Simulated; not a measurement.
# How TiB₂ reflects light

TiB₂ in the hexagonal space group P6/mmm; a = 3.029 Å and c = 3.228 Å. The program computed the response with r²SCAN, for independent particles, on a mesh of 15 × 15 × 10 k-points. The carriers enter as a Drude term with a damping of 0.10 eV, which is set by hand. The field points across the optic axis.

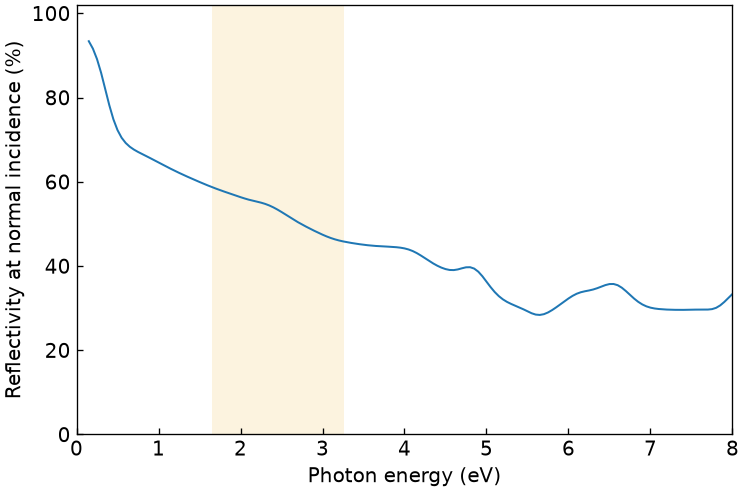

At 0.5 eV the metal reflects 72 % of the light. Within the visible range (shaded) the value runs between 46 and 59 %. Reflectivity falls under one half at 2.8 eV. The carriers alone would have a plasma energy of 3.8 eV; transitions between bands shape the curve as well.

Local fields are left out.

Cost of the run (SCF and optical response, r2SCAN, TiB2, 3 atoms, k-mesh 11×11×9, cutoff 500 eV, dense mesh 15×15×10): 48 s of wall time on 4 threads of Arm Neoverse V2, shared host.
